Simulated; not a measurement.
# The band structure of PbBiIO₂

PbBiIO₂ (space group I4mm, No. 107); a = 4.073 Å and c = 13.883 Å. The bands below were computed with LDA (a plane-wave cutoff of 420 eV and 8 × 8 × 8 k-points). Dots are the computed points. Zero is the top of the valence band.

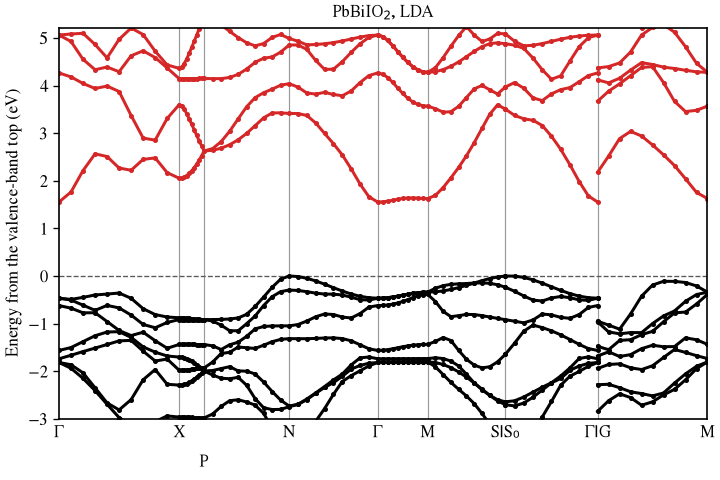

On the lines shown, the highest filled state is at N, the lowest empty one at Γ. The gap between them is 1.55 eV and indirect; the smallest vertical gap is 1.95 eV, between M and S (about 10 % of the way from M). LDA as a rule gives too small a gap, so the measured one is probably larger. No spin–orbit coupling is included, which for Bi and Pb changes the bands noticeably. The run says nothing on whether this crystal structure is the stable one.

The run (SCF and bands, LDA, BiPbIO2, 5 atoms, k-mesh 8×8×8, cutoff 420 eV) took 4.8 s on 1 × NVIDIA H100 80GB HBM3 (shared by up to 3 runs) with 4 threads of AMD EPYC 7R13 (Zen 3), shared host.
